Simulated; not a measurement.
## BSiH₄O₂F: single-point calculation

- system: BSiH₄O₂F, multiplicity 11, SMILES OB(O)[SiH2]F
- method: UKS wB97M-V/def2-SVP

Some settings of this run were made unusual or wrong on purpose. The geometry comes from this level: PBE0-D4/def2-TZVP. Figures and captions count atoms from 1; the log counts them from 0 in places.

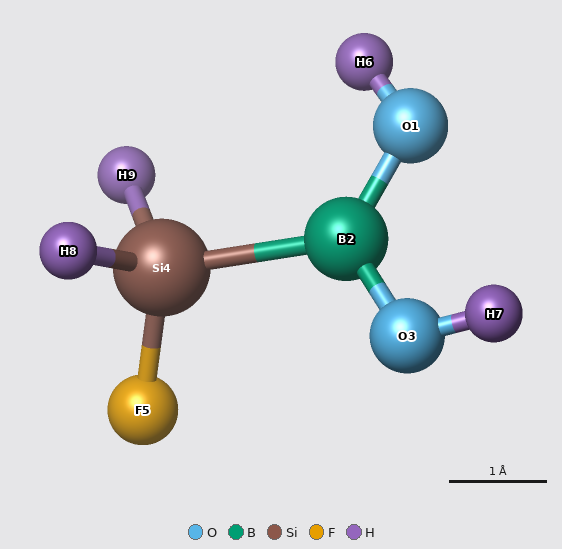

Fig. 1: The input geometry (ball-and-stick view, seen at a tilt; atoms are numbered from 1 in the order of the input).

Input:
```yaml
crystal:
  periodic: [false, false, false]
  atoms:
    - {symbol: O, position_ang: [0.035119, 0.532336, 1.736887]}
    - {symbol: B, position_ang: [0.451310, 0.375189, 0.445140]}
    - {symbol: O, position_ang: [1.639791, 0.914828, 0.083791]}
    - {symbol: Si, position_ang: [-0.605322, -0.663946, -0.951036]}
    - {symbol: F, position_ang: [-0.537152, 0.055739, -2.383962]}
    - {symbol: H, position_ang: [-0.829402, 0.163891, 1.927139]}
    - {symbol: H, position_ang: [2.071204, 1.383172, 0.808206]}
    - {symbol: H, position_ang: [-0.093416, -2.051195, -1.117267]}
    - {symbol: H, position_ang: [-2.043732, -0.756214, -0.565999]}
basis:
  gaussian: {orbitals: def2-SVP}
magnetization: {spin_polarized: true, initial_magnetization: 10}
hamiltonian: {xc: {name: wB97M-V}}
scf: {lower_state_search: off}
output: {forces: true}
```

Hardware: 2 threads of Intel Xeon @ 2.50GHz, 15 GiB of memory available, shared host.

Launched with:
```bash
dft run in.yaml --threads 2 --pin off --events-out ev --progress --plain --max-ram 4352MiB
```

The program's output:
```
Functional definition: wB97M-V
  name "wB97M-V"
  cite "Mardirossian & Head-Gordon, J. Chem. Phys. 144, 214110 (2016) doi:10.1063/1.4952647"
  cite "Becke, J. Chem. Phys. 107, 8554 (1997) doi:10.1063/1.475007"
  cite "Vydrov & Van Voorhis, J. Chem. Phys. 133, 244103 (2010) doi:10.1063/1.3521275"
  # Of w^i u^j: cxij and so on, Table III.
  parameter omega = 0.3/bohr
  parameter cx = 0.15
  parameter cx01 = 1.007
  parameter cx10 = 0.259
  parameter css00 = 0.443
  parameter css04 = -1.437
  parameter css10 = -4.535
  parameter css20 = -3.390
  parameter css43 = 4.278
  parameter cos00 = 1.000
  parameter cos10 = 1.358
  parameter cos20 = 2.924
  parameter cos21 = -8.812
  parameter cos60 = -1.390
  parameter cos61 = 9.142
  parameter b = 6.0
  parameter c = 0.01
  gx(w, u) = 1 - cx + cx01*u + cx10*w
  gss(w, u) = css00 + css04*u^4 + css10*w + css20*w^2 + css43*w^4*u^3
  gos(w, u) = cos00 + cos10*w + (cos20 + cos21*u)*w^2 + (cos60 + cos61*u)*w^6
  exchange = spin_sum(e_x_unif_sr(omega)*gx(b97_w, b97_u_x)) + cx*exact_x_sr(omega) + exact_x_lr(omega)
  correlation = spin_sum(e_c_pw_mod_same_spin*gss(b97_w, b97_u_same))
      + integral(e_c_pw_mod_opposite_spin*gos(b97_w_opposite, b97_u_opposite)) + vv10(b, c)
these checks for a lower state are left out or cut short: stability, starts, cluster_reference, orbital_swaps, neighbouring_geometries, increment
899 factors; integrals over basis functions are off by at most 1.1e-3 eV
264 factors; integrals over basis functions are off by at most 7.3e-6 eV
mean field evaluation 1: about -15371.9813 eV, gradient 2.4e1 eV
mean field evaluation 2: about -15367.1209 eV, gradient 5.0e1 eV
mean field evaluation 4: about -15376.9987 eV, gradient 8.1e0 eV
mean field evaluation 8: about -15378.2850 eV, gradient 1.1e0 eV
mean field evaluation 16: about -15379.2162 eV, gradient 1.5e0 eV
mean field -15379.23235669 eV, -565.1763646903 hartree, gradient 3.0e-6 eV, S^2 30.006438; 0 other end points of the search recorded, 0 dependent functions left out
the calculation of the forces begins
reference -15379.23239780 eV, -565.1763662010 hartree; 29, 19 occupied and 65, 75 virtual orbitals, 899 factors
Total energy: -15379.23239780 eV, -565.1763662010 hartree
Atom 0 at     0.035119     0.532336     1.736887 Å, force     5.675484     3.084921     3.378645 eV/Å
Atom 1 at     0.451310     0.375189     0.445140 Å, force    -1.681134    -1.246690    -1.414009 eV/Å
Atom 2 at     1.639791     0.914828     0.083791 Å, force     2.922857    -0.712392    -7.605288 eV/Å
Atom 3 at    -0.605322    -0.663946    -0.951036 Å, force     1.578632     0.992221     2.099661 eV/Å
Atom 4 at    -0.537152     0.055739    -2.383962 Å, force    -0.532083     3.093267    -4.879818 eV/Å
Atom 5 at    -0.829402     0.163891     1.927139 Å, force    -8.501656    -3.397110     2.058462 eV/Å
Atom 6 at     2.071204     1.383172     0.808206 Å, force     3.682588     3.852394     5.387035 eV/Å
Atom 7 at    -0.093416    -2.051195    -1.117267 Å, force     4.243529    -7.139013    -0.339619 eV/Å
Atom 8 at    -2.043732    -0.756214    -0.565999 Å, force    -7.388217     1.472402     1.314932 eV/Å
Dipole moment:    -0.077809    -0.230567    -0.325640 e Å
Checks for a lower state left out: stability, starts, cluster_reference, orbital_swaps, neighbouring_geometries, increment
```

What the run reported:

```tsv
quantity	value
outcome	converged
total energy	−15379.2324 eV
⟨S²⟩	30.006
largest force (length of the vector)	9.384 eV/Å
dipole moment	1.95 D
wall time	12 s (CPU time 22 s)
peak memory	0.4 GiB
```

What went wrong:

This input holds a deliberate fault: spin. The run converged all the same; its numbers are those of the faulty input and shouldn't be used.
